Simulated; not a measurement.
## V_C in SiC (F-43m), charge −2

How does the lattice of SiC (F-43m) respond to V_C at charge −2, and which states lie at the filling edge? The model is a cell of 64 host atoms with 1 C taken out.

Program: an electronic-structure code. Level of theory: plane-wave PAW DFT, r2SCAN; relaxation and single points of a defect supercell at fixed charge in a uniform background. Results are calculated unless marked as measured.

## Step 1: The structure

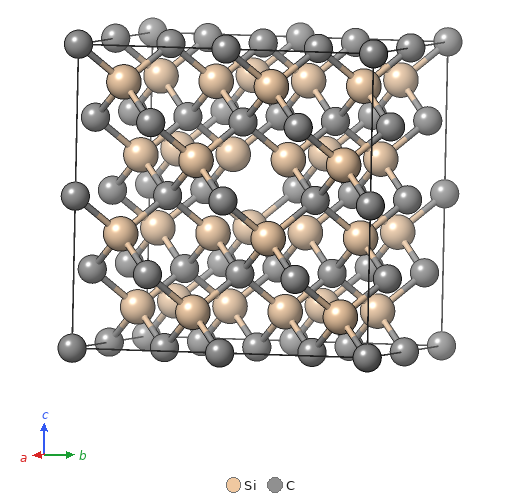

The cell as given, slightly off an axis (silicon light orange, carbon grey). Bonds to atoms that aren't drawn are left out. Some periodic images of atoms are drawn too.

The cell holds 63 atoms: 32 Si and 31 C. Its edges and angles: a = 8.713 Å, b = 8.713 Å, c = 8.713 Å, α = 90.0°, β = 90.0°, γ = 90.0°. It derives from SiC (space group F-43m). Nearest the centre at fractional (0.375, 0.375, 0.375): Si11 at 1.89 Å, Si18 at 1.89 Å, Si56 at 1.89 Å, Si33 at 1.89 Å, C30 at 3.08 Å, C22 at 3.08 Å, C14 at 3.08 Å, C13 at 3.08 Å. The cell carries charge −2.

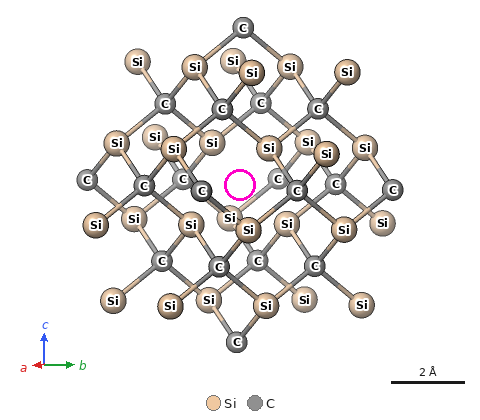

The atoms within 5 Å of the centre. A ring marks the centre wherever it is empty.

The host's dielectric constants go in as inputs: 7.06 for the electrons alone, 10.43 with the ions, computed on the host (DFPT, PBEsol, on the r2SCAN cell), and a cell off the functional's own equilibrium shifts the ionic part.

The cell's shortest repeat is 8.7 Å.

## Step 2: Relaxation, r2SCAN

Random displacements of about 0.05 Å break the site symmetry at the start, so that the relaxation can reach a distorted minimum if there is one. Forces are taken at one point at (¼, ¼, ¼). The cell holds 2 electrons more than the neutral one, with a uniform background that keeps it neutral on the whole.

Input file qm2.relax/input.yaml:

```yaml
crystal:
  lattice:
    - [8.71318497, 0.0, 0.0]
    - [0.0, 0.0, -8.71318497]
    - [0.0, 8.71318497, 0.0]
  atoms:
    - { symbol: Si, position: [0.0, 0.0, 0.0] }
    - { symbol: Si, position: [0.0, 0.25, 0.25] }
    - { symbol: Si, position: [0.25, 0.0, 0.25] }
    - { symbol: Si, position: [0.25, 0.25, 0.0] }
    - { symbol: C, position: [0.125, 0.125, 0.375] }
    - { symbol: C, position: [0.125, 0.375, 0.125] }
    - { symbol: C, position: [0.375, 0.125, 0.125] }
    - { symbol: Si, position: [0.0, 0.0, 0.5] }
    - { symbol: Si, position: [0.0, 0.25, 0.75] }
    - { symbol: Si, position: [0.25, 0.0, 0.75] }
    - { symbol: Si, position: [0.25, 0.25, 0.5] }
    - { symbol: C, position: [0.125, 0.125, 0.875] }
    - { symbol: C, position: [0.125, 0.375, 0.625] }
    - { symbol: C, position: [0.375, 0.125, 0.625] }
    - { symbol: C, position: [0.375, 0.375, 0.875] }
    - { symbol: Si, position: [0.0, 0.5, 0.0] }
    - { symbol: Si, position: [0.0, 0.75, 0.25] }
    - { symbol: Si, position: [0.25, 0.5, 0.25] }
    - { symbol: Si, position: [0.25, 0.75, 0.0] }
    - { symbol: C, position: [0.125, 0.625, 0.375] }
    - { symbol: C, position: [0.125, 0.875, 0.125] }
    - { symbol: C, position: [0.375, 0.625, 0.125] }
    - { symbol: C, position: [0.375, 0.875, 0.375] }
    - { symbol: Si, position: [0.0, 0.5, 0.5] }
    - { symbol: Si, position: [0.0, 0.75, 0.75] }
    - { symbol: Si, position: [0.25, 0.5, 0.75] }
    - { symbol: Si, position: [0.25, 0.75, 0.5] }
    - { symbol: C, position: [0.125, 0.625, 0.875] }
    - { symbol: C, position: [0.125, 0.875, 0.625] }
    - { symbol: C, position: [0.375, 0.625, 0.625] }
    - { symbol: C, position: [0.375, 0.875, 0.875] }
    - { symbol: Si, position: [0.5, 0.0, 0.0] }
    - { symbol: Si, position: [0.5, 0.25, 0.25] }
    - { symbol: Si, position: [0.75, 0.0, 0.25] }
    - { symbol: Si, position: [0.75, 0.25, 0.0] }
    - { symbol: C, position: [0.625, 0.125, 0.375] }
    - { symbol: C, position: [0.625, 0.375, 0.125] }
    - { symbol: C, position: [0.875, 0.125, 0.125] }
    - { symbol: C, position: [0.875, 0.375, 0.375] }
    - { symbol: Si, position: [0.5, 0.0, 0.5] }
    - { symbol: Si, position: [0.5, 0.25, 0.75] }
    - { symbol: Si, position: [0.75, 0.0, 0.75] }
    - { symbol: Si, position: [0.75, 0.25, 0.5] }
    - { symbol: C, position: [0.625, 0.125, 0.875] }
    - { symbol: C, position: [0.625, 0.375, 0.625] }
    - { symbol: C, position: [0.875, 0.125, 0.625] }
    - { symbol: C, position: [0.875, 0.375, 0.875] }
    - { symbol: Si, position: [0.5, 0.5, 0.0] }
    - { symbol: Si, position: [0.5, 0.75, 0.25] }
    - { symbol: Si, position: [0.75, 0.5, 0.25] }
    - { symbol: Si, position: [0.75, 0.75, 0.0] }
    - { symbol: C, position: [0.625, 0.625, 0.375] }
    - { symbol: C, position: [0.625, 0.875, 0.125] }
    - { symbol: C, position: [0.875, 0.625, 0.125] }
    - { symbol: C, position: [0.875, 0.875, 0.375] }
    - { symbol: Si, position: [0.5, 0.5, 0.5] }
    - { symbol: Si, position: [0.5, 0.75, 0.75] }
    - { symbol: Si, position: [0.75, 0.5, 0.75] }
    - { symbol: Si, position: [0.75, 0.75, 0.5] }
    - { symbol: C, position: [0.625, 0.625, 0.875] }
    - { symbol: C, position: [0.625, 0.875, 0.625] }
    - { symbol: C, position: [0.875, 0.625, 0.625] }
    - { symbol: C, position: [0.875, 0.875, 0.875] }
  host:
    repeats: [2, 2, 2]
    atoms:
      - { symbol: Si, position: [0.0, 0.0, 0.0] }
      - { symbol: Si, position: [0.0, 0.5, 0.5] }
      # ... 6 more atoms of the perfect host
total_charge: -2
basis:
  ecutwfc: 500
  xc_grid: 2
hamiltonian:
  xc: r2scan
  pseudopotentials: { kind: paw, paw: { folder: soft_1 } }
kpoints:
  mp_grid: { grid: [1, 1, 1], shift: [0.25, 0.25, 0.25] }
scf:
  occupations: { method: fixed }
  max_iter: 80
output:
  forces: true
  charged_corrections:
    epsilon: 7.06
    static_epsilon: 10.43
    defect_position: [0.375, 0.375, 0.375]
relax:
  f_tol: 0.02
  max_steps: 80
  random_displacement: { amplitude: 0.05, seed: 3978 }
checkpoint:
  write: "../qm2.relax.run"
  compress: false
  write_wavefunctions: true
  write_every: 100000
```

Run with:

```bash
> dft run input.yaml --threads 8 --pin off --max-ram 15073MiB --backend cpu --events-out ev --progress --plain --runs-dir out
```

Numbers of over 12 decimals in the logs are rounded to 6 here.

The log of the run:

```text
[... repeated set-up lines and file paths are left out, and long positions are rounded to six places ...]
Engine: dft, aarch64-unknown-linux-gnu
Pseudopotentials: kind: paw
Pseudopotential: Si, paw, valence charge 4, recommended cutoff 500 eV (meta_gga), soft_1/Si.paw
Pseudopotential: C, paw, valence charge 4, recommended cutoff 500 eV (meta_gga), soft_1/C.paw
Functional definition: r2SCAN
  parameter k0 = 0.174
  parameter k1 = 0.065
  parameter a1 = 4.9479
  exchange = r2scan_x(k0 = k0, k1 = k1, a1 = a1)
  correlation = r2scan_c
Crystal: 63 atoms, lattice volume = 661.501 Å³
Basis set: ecut = 500 eV, 16831 PW (Γ), exchange–correlation on 128×128×128 points (8 copies of the dense FFT grid, shifted against one another)
Bands: 190, of which v1, the nominal top of the filled ones, is band 127 counted from 1 (126 counted from 0)
Symmetry: 1 space group operations
k-points: 1
Non-local potential: Si, projectors of the file, l = 0: 2, l = 1: 2, l = 2: 1
Non-local potential: C, projectors of the file, l = 0: 2, l = 1: 2, l = 2: 1
PAW form: soft (Blöchl's): semilocal exchange-correlation on the pseudo side does not see the compensation charge
PAW frozen core: Si, regenerated for the run's functional (the file was generated under x = pbe(κ = 0.804, μ = 0.219515), c = pbe(β = 0.066725))
PAW frozen core: C, regenerated for the run's functional (the file was generated under x = pbe(κ = 0.804, μ = 0.219515), c = pbe(β = 0.066725))
PAW one-centre angular grid: Si, 302 points (default); XC on 160 Gauss nodes
PAW one-centre angular grid: C, 302 points (default); XC on 219 of its mesh's 2255 points in the sphere
Initial density: superposition of atomic densities (chi_scale 0.1, normalization cell, long waves kept (reshape's long-wave potential 0.09 eV rms))
Initial wavefunctions: pseudopotential atomic-orbital guess
Functional: x = r2scan, c = r2scan; τ floored in thin density (d = 2e-4 eV/Å³)
SCF iter   1: F=—  HF=-28271.267441 eV  |F-HF|=—  |Δ(HF+E_count)|=         —  Δρ=1.27e-1  dr2=1.32e2  dr2_τ=1.58e1  ethr=3.10e-3  ⟨swp⟩=5.0  Hψ=661  notcnv=0  defer=59
preconditioner: auto → Resta (q_TF=auto, 2.326 Å⁻¹)  ε∞=3.9  [insulator: Δε(μ)=0.240 eV  Ē_g=13.427 eV  n_scr=146 (ndim 8)  ℏωp=23.0 eV  f_vac=0.000  ε∞_Penn≈3.9]
SCF iter   2: F=—  HF=-28239.575717 eV  |F-HF|=—  |Δ(HF+E_count)|=    3.17e1  Δρ=4.72e-2  dr2=1.37e1  dr2_τ=1.49e0  ethr=3.10e-3  ⟨swp⟩=4.0  Hψ=440  notcnv=0  defer=59
SCF iter   3: F=—  HF=-28240.434725 eV  |F-HF|=—  |Δ(HF+E_count)|=   8.59e-1  Δρ=1.93e-2  dr2=2.64e0  dr2_τ=5.56e-2  ethr=3.10e-3  ⟨swp⟩=3.0  Hψ=304  notcnv=0  defer=59
SCF iter   4: F=—  HF=-28240.795348 eV  |F-HF|=—  |Δ(HF+E_count)|=   3.61e-1  Δρ=9.85e-3  dr2=2.73e0  dr2_τ=2.61e-2  ethr=1.04e-3  ⟨swp⟩=3.0  Hψ=206  notcnv=0  defer=59
SCF iter   5: F=—  HF=-28240.612276 eV  |F-HF|=—  |Δ(HF+E_count)|=   1.83e-1  Δρ=2.39e-3  dr2=8.91e-2  dr2_τ=1.41e-3  ethr=1.04e-3  ⟨swp⟩=3.0  Hψ=209  notcnv=0  defer=61
SCF iter   6: F=—  HF=-28240.600215 eV  |F-HF|=—  |Δ(HF+E_count)|=   1.21e-2  Δρ=1.27e-3  dr2=2.01e-2  dr2_τ=2.59e-4  ethr=3.51e-5  ⟨swp⟩=3.0  Hψ=208  notcnv=0  defer=61
SCF iter   7: F=—  HF=-28240.600197 eV  |F-HF|=—  |Δ(HF+E_count)|=   1.79e-5  Δρ=1.18e-3  dr2=2.16e-2  dr2_τ=2.45e-4  ethr=7.93e-6  ⟨swp⟩=4.0  Hψ=260  notcnv=0  defer=61
SCF iter   8: F=—  HF=-28240.598782 eV  |F-HF|=—  |Δ(HF+E_count)|=   1.41e-3  Δρ=5.33e-4  dr2=4.65e-3  dr2_τ=7.47e-5  ethr=7.93e-6  ⟨swp⟩=4.0  Hψ=227  notcnv=0  defer=61
SCF iter   9: F=—  HF=-28240.598886 eV  |F-HF|=—  |Δ(HF+E_count)|=   1.03e-4  Δρ=1.09e-4  dr2=1.25e-4  dr2_τ=1.95e-6  ethr=1.83e-6  ⟨swp⟩=1.0  Hψ=190  notcnv=0  defer=61
SCF iter  10: F=—  HF=-28240.598899 eV  |F-HF|=—  |Δ(HF+E_count)|=   1.34e-5  Δρ=4.29e-5  dr2=2.27e-5  dr2_τ=7.33e-7  ethr=4.93e-8  ⟨swp⟩=2.0  Hψ=250  notcnv=0  defer=61
SCF iter  11: F=-28240.598898 eV  HF=-28240.598899 eV  |F-HF|=1.87e-7  |Δ(HF+E_count)|=   6.81e-7  Δρ=8.81e-6  dr2=6.27e-7  dr2_τ=3.46e-8  ethr=3.94e-9  ⟨swp⟩=4.0  Hψ=568  notcnv=0
SCF 1 converged in 11 iterations: F = -28240.598898 eV  dr2 = 6.27e-7
  greatest PAW one-centre occupation: 0.668 electrons in one spin orbital (limit 2), on the C atom at site 46 (counted from 0), in its partial waves of l = 0
relax step   1: F+E_penalty+E_count = -28240.59889837 eV  Δ(F+E_penalty+E_count) = +0.000e0 eV  max|allowed force component| = 2.339e0 eV/Å  Δτ_max = 0.0000 Å  (11 SCF iters, dr2 threshold 1.00e-5 eV, accepted)
[... the SCF cycles and remarks between the steps are left out from here to the last step ...]
relax step   2: F+E_penalty+E_count = -28242.23729992 eV  Δ(F+E_penalty+E_count) = -1.638e0 eV  max|allowed force component| = 1.144e0 eV/Å  Δτ_max = 0.1096 Å  (6 SCF iters, dr2 threshold 1.00e-4 eV, accepted)
relax step   3: F+E_penalty+E_count = -28243.06186571 eV  Δ(F+E_penalty+E_count) = -8.246e-1 eV  max|allowed force component| = 3.663e-1 eV/Å  Δτ_max = 0.1421 Å  (6 SCF iters, dr2 threshold 8.18e-5 eV, accepted)
relax step   4: F+E_penalty+E_count = -28243.16496074 eV  Δ(F+E_penalty+E_count) = -1.031e-1 eV  max|allowed force component| = 3.888e-1 eV/Å  Δτ_max = 0.0420 Å  (5 SCF iters, dr2 threshold 1.37e-5 eV, accepted)
relax step   5: F+E_penalty+E_count = -28243.22816273 eV  Δ(F+E_penalty+E_count) = -6.320e-2 eV  max|allowed force component| = 3.877e-1 eV/Å  Δτ_max = 0.0684 Å  (5 SCF iters, dr2 threshold 1.55e-5 eV, accepted)
relax step   6: F+E_penalty+E_count = -28243.27623645 eV  Δ(F+E_penalty+E_count) = -4.807e-2 eV  max|allowed force component| = 8.994e-1 eV/Å  Δτ_max = 0.1571 Å  (6 SCF iters, dr2 threshold 1.00e-4 eV, accepted)
relax step   7: F+E_penalty+E_count = -28243.36644896 eV  Δ(F+E_penalty+E_count) = -9.021e-2 eV  max|allowed force component| = 5.611e-1 eV/Å  Δτ_max = 0.0404 Å  (4 SCF iters, dr2 threshold 1.00e-4 eV, accepted)
relax step   8: F+E_penalty+E_count = -28243.47666292 eV  Δ(F+E_penalty+E_count) = -1.102e-1 eV  max|allowed force component| = 2.847e-1 eV/Å  Δτ_max = 0.2000 Å  (6 SCF iters, dr2 threshold 1.00e-4 eV, accepted)
relax step   9: F+E_penalty+E_count = -28243.49084008 eV  Δ(F+E_penalty+E_count) = -1.418e-2 eV  max|allowed force component| = 1.540e-1 eV/Å  Δτ_max = 0.0258 Å  (4 SCF iters, dr2 threshold 2.09e-5 eV, accepted)
relax step  10: F+E_penalty+E_count = -28243.49562778 eV  Δ(F+E_penalty+E_count) = -4.788e-3 eV  max|allowed force component| = 3.264e-2 eV/Å  Δτ_max = 0.0229 Å  (4 SCF iters, dr2 threshold 6.11e-6 eV, accepted)
relax step  11: F+E_penalty+E_count = -28243.49593738 eV  Δ(F+E_penalty+E_count) = -3.096e-4 eV  max|allowed force component| = 2.146e-2 eV/Å  Δτ_max = 0.0050 Å  (5 SCF iters, accepted)
relax step  12: F+E_penalty+E_count = -28243.49469068 eV  Δ(F+E_penalty+E_count) = +1.247e-3 eV  max|allowed force component| = 9.366e-2 eV/Å  Δτ_max = 0.0134 Å  (5 SCF iters, rejected (line search))
SCF iter   1: F=—  HF=-28243.495677 eV  |F-HF|=—  |Δ(HF+E_count)|=         —  Δρ=4.17e-4  dr2=1.23e-3  dr2_τ=4.59e-4  ethr=4.76e-6  ⟨swp⟩=5.0  Hψ=371  notcnv=0  defer=61
SCF iter   2: F=—  HF=-28243.495694 eV  |F-HF|=—  |Δ(HF+E_count)|=   1.68e-5  Δρ=2.19e-4  dr2=2.79e-4  dr2_τ=2.82e-6  ethr=4.82e-7  ⟨swp⟩=3.0  Hψ=298  notcnv=0  defer=61
SCF iter   3: F=—  HF=-28243.495691 eV  |F-HF|=—  |Δ(HF+E_count)|=   2.75e-6  Δρ=4.28e-5  dr2=9.87e-6  dr2_τ=1.14e-6  ethr=1.10e-7  ⟨swp⟩=2.0  Hψ=227  notcnv=0  defer=61
SCF iter   4: F=—  HF=-28243.496037 eV  |F-HF|=—  |Δ(HF+E_count)|=   3.46e-4  Δρ=9.15e-6  dr2=4.57e-7  dr2_τ=2.78e-8  ethr=3.88e-9  ⟨swp⟩=2.0  Hψ=239  notcnv=0  defer=60
SCF iter   5: F=-28243.496038 eV  HF=-28243.496038 eV  |F-HF|=1.59e-8  |Δ(HF+E_count)|=   2.72e-7  Δρ=2.57e-6  dr2=5.01e-8  dr2_τ=5.58e-9  ethr=3.94e-11  ⟨swp⟩=5.0  Hψ=671  notcnv=0
SCF 13 converged in 5 iterations: F = -28243.496038 eV  dr2 = 5.01e-8
relax step  13: F+E_penalty+E_count = -28243.49603750 eV  Δ(F+E_penalty+E_count) = -1.001e-4 eV  max|allowed force component| = 5.418e-3 eV/Å  Δτ_max = 0.0028 Å  (5 SCF iters, accepted)
NSCF: frozen V_eff on 1 k-points
the band table was solved once a step of the walk had ended and its energy, with any forces and stress, was formed, with the checks that follow a solve (1083 applications of the Hamiltonian). They found nothing against the state; [...]
iter 1 solved again at ethr=1.97e-11 eV; its pass at ethr=3.10e-3 eV (dr2=5.01e-8 eV) is discarded
SCF iter   1: F=—  HF=-28243.496038 eV  |F-HF|=—  |Δ(HF+E_count)|=         —  Δρ=2.57e-6  dr2=5.01e-8  dr2_τ=5.58e-9  ethr=1.97e-11  ⟨swp⟩=1.0  Hψ=529  notcnv=0
SCF iter   2: F=-28243.496038 eV  HF=-28243.496038 eV  |F-HF|=4.68e-9  |Δ(HF+E_count)|=  5.38e-10  Δρ=1.13e-6  dr2=6.96e-9  dr2_τ=5.36e-10  ethr=1.97e-11  ⟨swp⟩=4.0  Hψ=462  notcnv=0
SCF 14 converged in 2 iterations: F = -28243.496038 eV  dr2 = 6.96e-9
NSCF: frozen V_eff on 1 k-points
the band table was solved once a step of the walk had ended and its energy, with any forces and stress, was formed, with the checks that follow a solve (690 applications of the Hamiltonian). They found nothing against the state; [...]
SCF converged after 2 iterations
Free energy (F): -28243.496038 eV
Harris-Foulkes:  -28243.496038 eV  (|F-HF|=4.68e-9)
Internal energy: -28243.496038 eV  (E = F + TS)
E sigma→0 (E₀):  -28243.496038 eV
Fermi energy:    10.743988 eV
--- Per-component energies (eV) ---
  E_band       = 801.988127
  E_kinetic    = 4214.137813
  E_local      = -3023.154408  (includes V_loc(G=0)·N_el)
  E_nonlocal   = 1391.676189
  E_hartree    = 1034.200563
  E_xc         = -3215.754199
  E_vxc        = -3729.562240  (∫ρ·V_xc dr)
  E_paw        = -19736.713811  (= ΣΔE_a)
  E_vpaw       = -293.041142  (= ΣTr[D̂ρ^β])
  E_aug_tail   = 0.000468  (compensation charges beyond the density's cutoff)
  E_vtau       = 173.530185  (kinetic-family band-sum trace: ∫τ·v_τ [+ j·A + Jᵃ·Aᵃ] dr)
  E_ewald      = -8904.674803
  E_core_change = -3.213850  (= ΣΔE_core)
  E_smearing   = -0.000000  (= −TS)
  E_closure    = -0.000000  (closes the sum)
  E_deformation_potential = -35.786614  (in the stress; not in F)
  Σ components = -28243.496038   (vs F -28243.496038, Δ=0.00e0)
--- Forces (eV/Å), atoms counted from 1 ---
  atom   1  Si     0.00098683     0.00062986     0.00006611
  atom   2  Si     0.00069569     0.00103884    -0.00012940
  [... 2 atoms left out ...]
  atom   5  C     -0.00088938     0.00028315     0.00125862
  atom   6  C     -0.00461886    -0.00533651     0.00086513
  [... 4 atoms left out ...]
  atom  11  Si     0.00062970     0.00280102     0.00263879
  [... 1 atom left out ...]
  atom  13  C      0.00071334    -0.00132760     0.00085534
  atom  14  C     -0.00006111     0.00055074     0.00074135
  [... 3 atoms left out ...]
  atom  18  Si    -0.00002677     0.00148077    -0.00216451
  [... 3 atoms left out ...]
  atom  22  C     -0.00018861    -0.00194848    -0.00324412
  [... 7 atoms left out ...]
  atom  30  C     -0.00047515    -0.00162768     0.00070029
  [... 2 atoms left out ...]
  atom  33  Si     0.00263339     0.00123613     0.00047983
  [... 22 atoms left out ...]
  atom  56  Si     0.00376537     0.00163043     0.00095347
  [... 7 atoms left out ...]
  max |Σ_I F_I| component: 5.11e-3 eV/Å
--- Charged-cell corrections in eV (Makov–Payne, q = -2.000 e, ε = 10.430) ---
  F (periodic)     = -28243.496038  (uncorrected; the corrections below are reported, never added to it)
  E_corr1          = +0.899136  (monopole, q²α_M/2εL)
  F Makov-Payne    = -28242.596901  (F + E_corr1; no measured alignment; for a localised charge, not one spread in a band: unchecked)
  no potential alignment in this run, which stands beside a crystal: run the host's input off dft write-host-input, and read the two finished runs by dft place-levels (neither reads a slab, a wire or a sheet, whose cell leaves a vacuum)
--- Band table (eV) ---
  k-point 0: bands = ["-6.6278", "-5.8472", "-5.8019", "-5.7274", [... 182 left out ...] "17.8140", "17.8470", "17.9297", "17.9413"]
--- Relaxed structure (13 steps of the walk, 12 accepted, 0 SCFs on fresh bases) ---
  F+E_penalty+E_count = -28243.49603750 eV   max|allowed force component| = 5.418e-3 eV/Å
  atoms:
    - { symbol: Si, position: [0.001514, -0.001717, 0.000129] }
    - { symbol: Si, position: [0.001828, 0.249151, 0.248200] }
    [... 2 atoms left out ...]
    - { symbol: C, position: [0.119796, 0.118662, 0.373380] }
    - { symbol: C, position: [0.129429, 0.370327, 0.128038] }
    [... 4 atoms left out ...]
    - { symbol: Si, position: [0.237321, 0.261619, 0.488478] }
    [... 1 atom left out ...]
    - { symbol: C, position: [0.119974, 0.375496, 0.630642] }
    - { symbol: C, position: [0.371997, 0.131185, 0.618360] }
    [... 3 atoms left out ...]
    - { symbol: Si, position: [0.290022, 0.453093, 0.288616] }
    [... 3 atoms left out ...]
    - { symbol: C, position: [0.380986, 0.619976, 0.128792] }
    [... 7 atoms left out ...]
    - { symbol: C, position: [0.374807, 0.629695, 0.629317] }
    [... 2 atoms left out ...]
    - { symbol: Si, position: [0.489871, 0.261597, 0.235925] }
    [... 22 atoms left out ...]
    - { symbol: Si, position: [0.492649, 0.508115, 0.491281] }
    [... 7 atoms left out ...]
```

Elapsed: 1.7 min, on 8 threads of Arm Neoverse N1, shared host; peak memory 1.3 GiB; 12 min of CPU time.

(Part 1 of 2 ends here.)

[Logs are printed without paths, hosts, clocks, repeated set-up lines and the standing remarks that a program may print on its own settings, such as how far it seeks lower states.]

[Hosts, paths, dates, database ids (printed as entryN), source tags and the programs' standing remarks are cut or masked in the printed files.]

[A defect's name tells the site on which it was built; relaxed atoms can leave that site.]

[For some hosts the program warned that the k-mesh of the response run may be too coarse for force constants and the static dielectric constant; such warnings are not shown here.]
